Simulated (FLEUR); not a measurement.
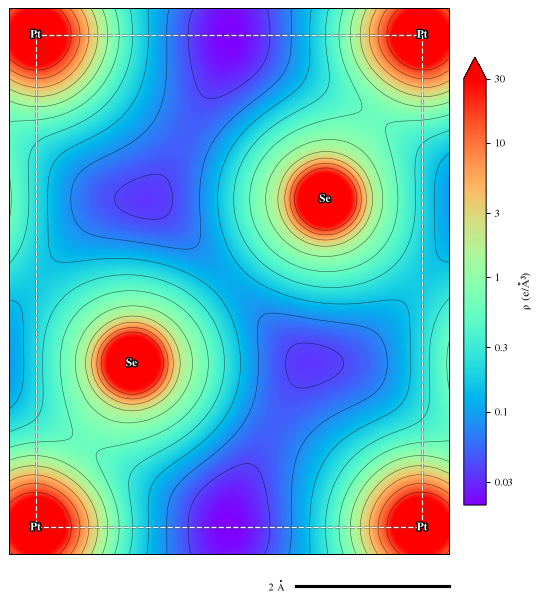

*PtSe2. Electron density on the (110) plane of the conventional cell.*

Space group P-3m1.

Method: Kohn-Sham DFT of a periodic cell, PZ, all-electron (FLEUR).

The calculation treats all electrons.

```cif
data_structure
_symmetry_space_group_name_H-M 'P 1'
_symmetry_Int_Tables_number 1
_cell_length_a 3.7240
_cell_length_b 3.7240
_cell_length_c 5.0620
_cell_angle_alpha 90.000
_cell_angle_beta 90.000
_cell_angle_gamma 120.000
_cell_volume 60.80
loop_
_atom_site_label
_atom_site_type_symbol
_atom_site_fract_x
_atom_site_fract_y
_atom_site_fract_z
_atom_site_occupancy
Pt1 Pt 0.00000 0.00000 0.00000 1
Se1 Se 0.66667 0.33333 0.75000 1
Se2 Se 0.33333 0.66667 0.25000 1
```

Interpret the plot.

Answer. The section cuts through Pt and Se sites.
Pt–Se (2.49 Å): ρ at the midpoint is about 0.59 e/Å³.
Between the atoms the lowest density in this plane is 0.02 e/Å³.

Run time: the PZ band structure behind this (3 atoms in its input) took 5.6 min on one thread of Arm Neoverse V1. The command was `inpgen -f crystal.txt -profile fastHighL; fleur_MPI; fleur_MPI (bands)`. The host was shared with other jobs.
